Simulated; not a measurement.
## SiC (F-43m):In_Si, thermodynamic levels from a 54-atom cell

Wanted: the transition levels of a substitutional impurity in SiC (F-43m), from a cell of 54 host atoms with 1 Si taken out and 1 In put in.

Method: place-levels on r2SCAN runs: charge-transition levels and formation energies with image-charge correction and potential alignment at the atomic sites; PAW set soft_1.

The experiments to compare with:

“Insight into the structural, elastic and electronic properties of a new orthorhombic 6O-SiC polytype” (2020, pmc:7200658) quotes from earlier work for SiC, cubic 3C zincblende (literature value): band gap (indirect gap) 2.4 eV [literature value; measurement temperature and method not stated].

In doubt: warnings of the run leave room for a lower electronic state (in some of the runs), so energies may not be the lowest and differences between runs may mislead.

### Step 1. Set-up

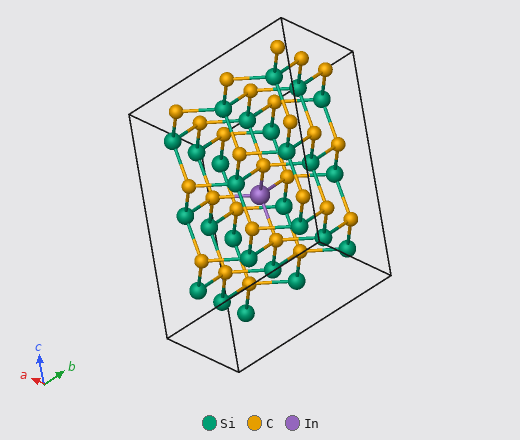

The starting structure, seen slightly off an axis (silicon teal, carbon orange, indium purple).

The cell holds 54 atoms: 26 Si, 27 C and 1 In. Its edges and angles: a = 9.242 Å, b = 9.242 Å, c = 9.242 Å, α = 60.0°, β = 60.0°, γ = 60.0°. It derives from SiC (space group F-43m). Nearest the centre at fractional (0.333, 0.667, 0.667): In35 at 0.00 Å, C30 at 1.89 Å, C34 at 1.89 Å, C36 at 1.89 Å, C18 at 1.89 Å, Si25 at 3.08 Å, Si23 at 3.08 Å, Si13 at 3.08 Å.

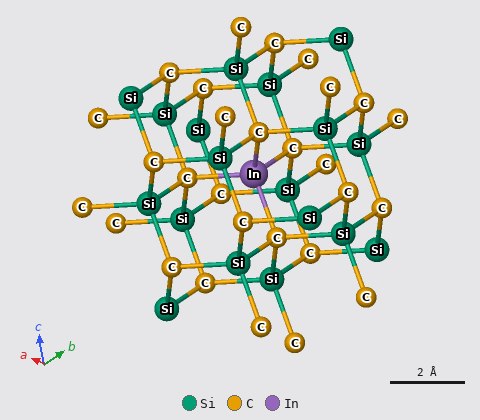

The atoms within 5 Å of the centre.

Coordinates:

```xyz
54
Lattice="0.0000 6.5349 6.5349 6.5349 0.0000 6.5349 6.5349 6.5349 0.0000" Properties=species:S:1:pos:R:3 pbc="T T T"
Si    0.0000    0.0000    0.0000
C     1.0891    1.0891    1.0891
Si    2.1783    2.1783    0.0000
C     3.2674    3.2674    1.0891
Si    4.3566    4.3566    0.0000
C     5.4457    5.4457    1.0891
Si    2.1783    0.0000    2.1783
C     3.2674    1.0891    3.2674
Si    4.3566    2.1783    2.1783
C     5.4457    3.2674    3.2674
Si    6.5349    4.3566    2.1783
C     7.6240    5.4457    3.2674
Si    4.3566    0.0000    4.3566
C     5.4457    1.0891    5.4457
Si    6.5349    2.1783    4.3566
C     7.6240    3.2674    5.4457
Si    8.7132    4.3566    4.3566
C     9.8023    5.4457    5.4457
Si    0.0000    2.1783    2.1783
C     1.0891    3.2674    3.2674
Si    2.1783    4.3566    2.1783
C     3.2674    5.4457    3.2674
Si    4.3566    6.5349    2.1783
C     5.4457    7.6240    3.2674
Si    2.1783    2.1783    4.3566
C     3.2674    3.2674    5.4457
Si    4.3566    4.3566    4.3566
C     5.4457    5.4457    5.4457
Si    6.5349    6.5349    4.3566
C     7.6240    7.6240    5.4457
Si    4.3566    2.1783    6.5349
C     5.4457    3.2674    7.6240
Si    6.5349    4.3566    6.5349
C     7.6240    5.4457    7.6240
In    8.7132    6.5349    6.5349
C     9.8023    7.6240    7.6240
Si    0.0000    4.3566    4.3566
C     1.0891    5.4457    5.4457
Si    2.1783    6.5349    4.3566
C     3.2674    7.6240    5.4457
Si    4.3566    8.7132    4.3566
C     5.4457    9.8023    5.4457
Si    2.1783    4.3566    6.5349
C     3.2674    5.4457    7.6240
Si    4.3566    6.5349    6.5349
C     5.4457    7.6240    7.6240
Si    6.5349    8.7132    6.5349
C     7.6240    9.8023    7.6240
Si    4.3566    4.3566    8.7132
C     5.4457    5.4457    9.8023
Si    6.5349    6.5349    8.7132
C     7.6240    7.6240    9.8023
Si    8.7132    8.7132    8.7132
C     9.8023    9.8023    9.8023
```

Known beforehand: the electronic dielectric constant, 7.06, and the static one, 10.43, computed on the host (DFPT, PBEsol, on the r2SCAN cell), and a cell off the functional's own equilibrium shifts the ionic part.

The cell's shortest repeat is 9.2 Å.

### Step 2. What was run first

Levels follow from differences of total energies between charge states, each relaxed by itself.

Random displacements of about 0.05 Å break the site symmetry at the start, so that the relaxation can reach a distorted minimum if there is one. Forces are taken on a 2×2×2 shifted mesh. The cell holds 1 electron more than the neutral one, with a uniform background that keeps it neutral on the whole.

The sampling was tested on the host first: at the k-points planned (1x1x1 shifted 0.25 0.25 0.25) its energy lies 0.119 eV an atom from the dense-mesh value, so the final energies take a denser sampling.

One of the inputs; charge, spin and start change from state to state.

Contents of qm1.relax/input.yaml:

```yaml
crystal:
  lattice:
    - [0.0, 2.17829624, 2.17829624]
    - [2.17829624, 0.0, 2.17829624]
    - [2.17829624, 2.17829624, 0.0]
  atoms:
    - { symbol: Si, position: [0.0, 0.0, 0.0] }
    - { symbol: C, position: [0.25, 0.25, 0.25] }
  supercell: [3, 3, 3]
  defects: [{ substitution: { at: 34, symbol: In } }]
total_charge: -1
basis:
  ecutwfc: 500
  xc_grid: 2
hamiltonian:
  xc: r2scan
  pseudopotentials: { kind: paw, paw: { folder: soft_1 } }
kpoints:
  mp_grid: { grid: [2, 2, 2], shift: [0.5, 0.5, 0.5] }
scf:
  occupations: { method: fixed }
  max_iter: 60
output:
  forces: true
  charged_corrections: { epsilon: 7.06, static_epsilon: 10.43 }
relax:
  f_tol: 0.02
  max_steps: 80
  random_displacement: { amplitude: 0.05, seed: 9666 }
checkpoint:
  write: "../qm1.relax.run"
  compress: false
  write_wavefunctions: true
  write_every: 100000
```

Launch:

```bash
> dft run input.yaml --threads 4 --pin off --max-ram 7536MiB --backend cpu --events-out ev --progress --plain --runs-dir out
```

The run of this state that the levels use, under r2SCAN:

Contents of qm1.point/input.yaml:

```yaml
crystal:
  checkpoint: "../qm1.relax.run"
  host: checkpoint
total_charge: -1
basis:
  ecutwfc: 500
  xc_grid: 2
hamiltonian:
  xc: r2scan
  pseudopotentials: { kind: paw, paw: { folder: soft_1 } }
kpoints:
  mp_grid: { grid: [2, 2, 2], shift: [0.5, 0.5, 0.5] }
scf:
  occupations: { method: fixed }
  max_iter: 60
output:
  forces: true
  eigenvalues: true
  charged_corrections:
    epsilon: 7.06
    static_epsilon: 10.43
    defect_position: [0.333333, 0.666667, 0.666667]
  eigenstates: { localisation: true }
  populations: true
  band_densities: [{ bands: [v1, v1] }, { bands: [c1, c1] }]
  write_density: true
  write_potential: true
  volumetric_format: npy
  elf: true
checkpoint:
  read: "../qm1.relax.run"
  write: "../qm1.point.run"
  compress: false
  write_wavefunctions: false
  write_every: 100000
```

Relaxations under r2SCAN at a 2×2×2 shifted mesh; times on 4 threads of Arm Neoverse V1, shared host:

| charge | moment (μB) | occupations | outcome | steps | largest displacement against the far atoms (Å) | time |
| --- | --- | --- | --- | --- | --- | --- |
| −1 | 0 | fixed | converged | 5 | 0.21 | 2.2 min |
| 0 | 1 | fixed | converged | 9 | 0.24 | 10 min |
| +1 | 0 | fixed | converged | 11 | 0.26 | 7 min |
| +1 | 2 | fixed | converged | 5 | 0.24 | 5.5 min |

Single points under r2SCAN at a 2×2×2 shifted mesh; times on 4 threads of Arm Neoverse V1, shared host:

| charge | moment (μB) | occupations | outcome | time |
| --- | --- | --- | --- | --- |
| −1 | 0 | fixed | converged | 26 s |
| 0 | 1 | fixed | converged | 54 s |
| +1 | 0 | fixed | converged | 33 s |
| +1 | 2 | fixed | converged | 55 s |

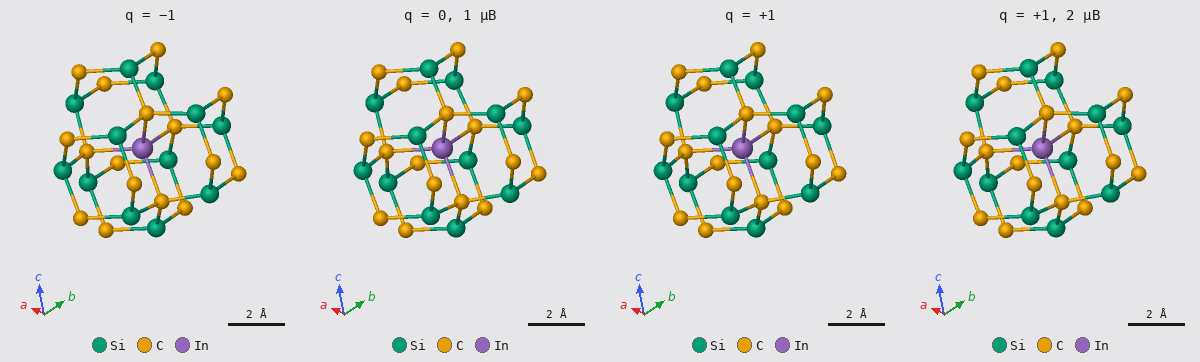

The structures near the centre after relaxation with r2SCAN, by charge.

Distances (Å) from In35 to the nearest atoms after relaxation with r2SCAN:

| charge | moment (μB) | 1. | 2. | 3. | 4. | 5. | 6. |
| --- | --- | --- | --- | --- | --- | --- | --- |
| −1 | 0 | C 2.10 | C 2.10 | C 2.10 | C 2.10 | Si 3.10 | Si 3.10 |
| 0 | 1 | C 2.08 | C 2.11 | C 2.12 | C 2.13 | Si 3.09 | Si 3.10 |
| +1 | 0 | C 2.07 | C 2.12 | C 2.14 | C 2.15 | Si 3.10 | Si 3.10 |
| +1 | 2 | C 2.13 | C 2.13 | C 2.13 | C 2.13 | Si 3.11 | Si 3.11 |

### Step 3. Placing the levels, r2SCAN

A charged cell interacts with its images and the background, and its potential has another zero than the host's. place-levels removes the first by a point-charge model, screened by the static dielectric constant since the ions have relaxed around the charge, and the second by comparing potentials at atoms far from the defect.

The host is a run of the defect-free crystal in the same cutoffs, grids and k-points, so that basis and sampling errors cancel in part in the differences. The host is run in a cell of 2 atoms on a matching mesh. Its band edges are searched through the zone by a band path, so the gap is smaller than, or equal to, that on the mesh. Chemical potentials are energies per atom of Si (diamond) and In (body-centred tetragonal), run with the same functional and cutoff.

Contents of levels.point.yaml:

```yaml
host:
  run: host.point.run
states: [qm1.point.run, q0_M1.point.run, qp1.point.run, qp1_M2.point.run]
geometry_from:
  qm1.point.run: qm1.relax.run
  q0_M1.point.run: q0_M1.relax.run
  qp1.point.run: qp1.relax.run
  qp1_M2.point.run: qp1_M2.relax.run
  host.point.run: host.relax.run
chemical_potentials:
  Si:
    energy: -639.06578
    dataset: <sha256 of the dataset>
  In:
    energy: -5611.882005
    dataset: <sha256 of the dataset>
epsilon: 7.06
static_epsilon: 10.43
vertical:
  - { from: qm1.point.run, to: qm1.point_neutral.run }
  - { from: qp1.point.run, to: qp1.point_neutral.run }
  - { from: qp1_M2.point.run, to: qp1_M2.point_neutral.run }
```

Launch:

```bash
> dft place-levels levels.point.yaml -- --threads 4 --pin off --max-ram 7536MiB
```

Numbers of over 12 decimals in the logs are rounded to 6 here.

The program printed:

```text
[... repeated set-up lines and file paths are left out, and long positions are rounded to six places ...]
(+1/0) 0.026 eV above the valence edge, 1.684 eV under the conduction edge
(0/-1) 0.488 eV above the valence edge, 1.222 eV under the conduction edge
formation energy of charge +1: +4.723 eV with the Fermi level at the valence edge
formation energy of charge 0: +4.749 eV with the Fermi level at the valence edge
formation energy of charge -1: +5.237 eV with the Fermi level at the valence edge
vertical -1 to 0: no energy, since no alignment is typed
  the change from vertical[0].from (qm1.point.run) to vertical[0].to (qm1.point_neutral.run): by its potential at epsilon 7.06 it stands at 0.400 0.744 0.748, with an rms radius of about 2.9 Å (1.8 1.6 1.5 Å across the planes of the cell's vectors); [...]
vertical +1 to 0: no energy, since no alignment is typed
  the change from vertical[1].from (qp1.point.run) to vertical[1].to (qp1.point_neutral.run): by its potential at epsilon 7.06 it stands at 0.433 0.767 0.767, with an rms radius of about 3.2 Å (1.9 1.9 1.8 Å across the planes of the cell's vectors); [...]
vertical +1 to 0: no energy, since no alignment is typed
  the change from vertical[2].from (qp1_M2.point.run) to vertical[2].to (qp1_M2.point_neutral.run): by its potential at epsilon 7.06 it stands at 0.414 0.749 0.752, with an rms radius of about 1.9 Å (1.2 1.2 0.9 Å across the planes of the cell's vectors); [...]
  edges by r2scan, gap 1.710 eV; the host is sampled to repeats of 18.48 Å
  the defect's cells are sampled to repeats of 18.48 Å, like sampling
  charge +1: -29043.3882 eV with its correction of +0.408 eV, at epsilon 10.43, aligned at sites: +0.1663 eV, mean over 19 atomic sites at or beyond 4.62 Å from the defect at [0.3333, 0.6667, 0.6667], with +0.000000 for the charge's moments and without [...]
  charge 0: +0.000 eV for its dipole among its images, +0.000 omitted
  charge -1: -29024.1191 eV with its correction of -0.066 eV, at epsilon 10.43, aligned at sites: +0.3079 eV, mean over 19 atomic sites at or beyond 4.62 Å from the defect at [0.3333, 0.6667, 0.6667], with +0.000000 for the charge's moments and without [...]
  charge +1: states[2] (qp1.point.run) stands 0.081 eV higher, with a moment of 0.00 μB against 2.00
  of states[3] (qp1_M2.point.run): its alignment with the host at atomic sites is doubtful: the mean over the far sites moves by -0.0587 eV from their farther parts to their nearer, more than 0.05 eV. [...]
  of states[1] (q0_M1.point.run): its alignment with the host at atomic sites is doubtful: the mean over the far sites moves by +0.1229 eV from their farther parts to their nearer, more than 0.05 eV. [...]
  of states[0] (qm1.point.run): it parts from the run at its places by a charge that spreads by about 1.8 Å along one vector (1.3 Å or more is wide), by its potential at epsilon 7.06, taken for that of held ions (one typed too small widens it), where the cell [...]
  of states[2] (qp1.point.run): it parts from the run at its places by a charge that spreads by about 1.9 Å along one vector (1.3 Å or more is wide), by its potential at epsilon 7.06, taken for that of held ions (one typed too small widens it), where the cell [...]
  of vertical[0].from (qm1.point.run): it parts from the run at its places by a charge that spreads by about 1.8 Å along one vector (1.3 Å or more is wide), by its potential at epsilon 7.06, taken for that of held ions (one typed too small widens it), where [...]
  of vertical[0].to (qm1.point_neutral.run): band_overlap_at_count; stability_check_not_made
  of vertical[1].from (qp1.point.run): band_overlap_at_count; of the run under geometry_from: band_overlap_at_count; [...]
  of vertical[1].to (qp1.point_neutral.run): band_overlap_at_count; stability_check_not_made
  of vertical[2].from (qp1_M2.point.run): stability_check_not_made
  of vertical[2].to (qp1_M2.point_neutral.run): it set out from the moments of a save, which an earlier run chose (saved_moments_taken); band_overlap_at_count; magnetization_residual_over_threshold; minimisation_begun; stability_check_not_made
```

Run time: 0.48 s. Hardware: 4 threads of Arm Neoverse V1, shared host.

Levels between the charges placed, in eV above the valence top:

|  | gap (eV) | (+1/0) | (0/−1) |
| --- | --- | --- | --- |
| r2SCAN | 1.71 | 0.03 | 0.49 |

Corrections by state:

| charge | moment (μB) | image terms and alignment (eV) | band filling (eV) | ε used | over the lowest of its charge, as the program ranks them, band filling apart (eV) |
| --- | --- | --- | --- | --- | --- |
| +1 | 2.0 | 0.408 | - | 10.43 | 0.000 |
| 0 | 1.0 | 0.000 | - | - | 0.000 |
| −1 | 0.0 | -0.066 | - | 10.43 | 0.000 |
| +1 | 0.0 | 0.377 | - | 10.43 | 0.081 |

The charged structures listed were also run neutral, and place-levels reads from each pair, by the potential or the spins, how wide the charge is by which they differ; that can be the carrier of either run.

| charge | rms radius (Å) | spread where it is widest against the cell (Å) | wide from (Å) | reading |
| --- | --- | --- | --- | --- |
| +1 | 1.9 | 1.23 | 1.31 | narrow |
| −1 | 2.9 | 1.84 | 1.31 | wide |

The neutral runs of these pairs need not share the spin of the lowest neutral state, and very wide values only mean spread over the cell.

From the program's caveats on the states, each cut to its opening words:

- charge +1 (2 μB): its alignment with the host at atomic sites is doubtful: the mean over the far sites moves by -0.0587 eV from their farther parts to their nearer, more than [...]
- charge +1 (2 μB), 0 (1 μB): flagged: stability check not made
- charge 0 (1 μB): its alignment with the host at atomic sites is doubtful: the mean over the far sites moves by +0.1229 eV from their farther parts to their nearer, more than [...]
- charge 0 (1 μB), +1: filled levels lie above empty ones at the fixed electron count
- charge −1: it parts from the run at its places by a charge that spreads by about 1.8 Å along one vector (1.3 Å or more is wide), by its potential at epsilon 7.06, taken [...]
- charge −1: its alignment with the host at atomic sites is doubtful: the mean over the far sites moves by +0.2888 eV from their farther parts to their nearer, more than [...]
- charge +1: it parts from the run at its places by a charge that spreads by about 1.9 Å along one vector (1.3 Å or more is wide), by its potential at epsilon 7.06, taken [...]
- charge +1: the far atoms show a dipole or second moment of the defect's charge, for which the correction takes or leaves out 0.285 eV: further moments aren't read, and [...]

The host's formation energy from the elements is -0.356 eV per atom; it sets how far the chemical potentials can move.

Limit set by the element alone; other compounds of these elements are not counted. Chemical potentials from the elements' reference states: C 0.00 eV, Si -0.71 eV, In 0.00 eV. Formation energies (C-rich), with the Fermi level at the valence top and at the conduction bottom (gap 1.71 eV):

| charge | at valence top (eV) | at conduction bottom (eV) | correction included (eV) |
| --- | --- | --- | --- |
| +1 | 4.01 | 5.72 | 0.41 |
| 0 | 4.04 | 4.04 | 0.00 |
| −1 | 4.53 | 2.82 | -0.07 |

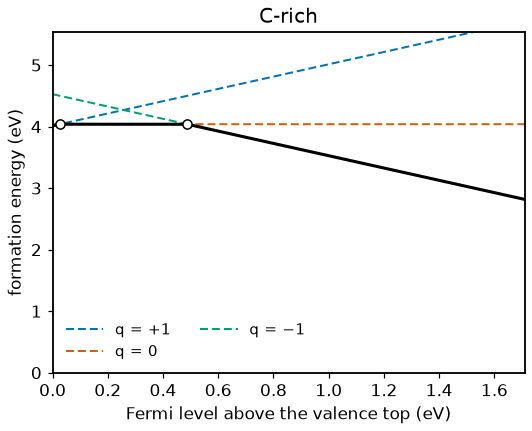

Formation energy against Fermi level; the thick line follows the lowest charge state and circles mark the transition levels.

Limit set by the element alone; other compounds of these elements are not counted. Chemical potentials from the elements' reference states: Si 0.00 eV, C -0.71 eV, In 0.00 eV. Formation energies (Si-rich), with the Fermi level at the valence top and at the conduction bottom (gap 1.71 eV):

| charge | at valence top (eV) | at conduction bottom (eV) | correction included (eV) |
| --- | --- | --- | --- |
| +1 | 4.72 | 6.43 | 0.41 |
| 0 | 4.75 | 4.75 | 0.00 |
| −1 | 5.24 | 3.53 | -0.07 |

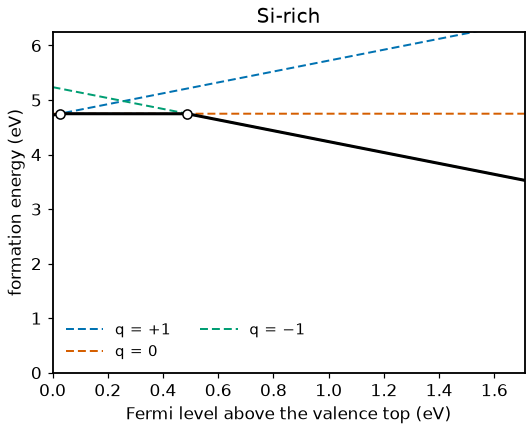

Formation energy against Fermi level; the thick line follows the lowest charge state and circles mark the transition levels.

### Step 4. Outcome

```yaml
gap_of_the_host: 1.71 eV (r2SCAN)
level_plus_1_over_0: 0.03 eV above the valence top
level_0_minus_1: 0.49 eV above the valence top
lowest_of_the_charges_placed_just_above_the_valence_top_0p02_ev: +1
lowest_of_the_charges_placed_just_below_the_conduction_bottom_0p02_ev: −1
lowest_formation_energy_at_mid_gap_of_the_charges_run_c_rich: 3.67 eV
lowest_formation_energy_at_mid_gap_of_the_charges_run_si_rich: 4.38 eV
```

What this shows: Of the charges placed (−1, 0 and +1), the lowest changes at 0.03 eV (+1/0) and 0.49 eV (0/−1) above the valence top, in a gap of 1.71 eV. (+1/0) lies nearer to a band edge than the share of the finite-size correction in it (0.41 eV), and that correction holds for a localised charge alone. (+1/0) lies 0.03 eV from a band edge, less than the doubt on such levels. Charges above +1 and below −1 were not placed, so these runs say nothing of levels that involve them. States placed: +1 at 2 μB and 0 μB; 0 at 1 μB; −1 at 0 μB. Other spin states or structures, where not listed, weren't placed. In is taken at its element; compounds, which aren't counted here, bound the chemical potentials and would shift these formation energies. The program doubts the alignment of potentials for at least one state, a sign that the cell is small. Keep in mind: r2SCAN makes the gap too small and tends to spread out bound carriers; spin–orbit coupling, which can matter with heavy atoms, is left out.

Calculation against experiment:

| quantity | measured | r2SCAN |
| --- | --- | --- |
| band gap (least gap of the host) (eV) | 2.4 | 1.71 (-0.69 eV) |

Measured values from pmc:7200658 (2020).

How well it matches: The band gap is off by -0.69 eV. Local and semilocal functionals usually give gaps below the measured ones. Zero-point and thermal motion shift the measured gap.

[Logs are printed without paths, hosts, clocks, repeated set-up lines and the standing remarks that a program may print on its own settings, such as how far it seeks lower states.]

[Hosts, paths, dates, database ids (printed as entryN), source tags and the programs' standing remarks are cut or masked in the printed files.]

[Where a table of states has a column of steps, it counts the stored structures, which are thinned; the runs took as many ionic steps or more.]

[A defect's name tells the site on which it was built; relaxed atoms can leave that site.]

[For some hosts the program warned that the k-mesh of the response run may be too coarse for force constants and the static dielectric constant; such warnings are not shown here.]
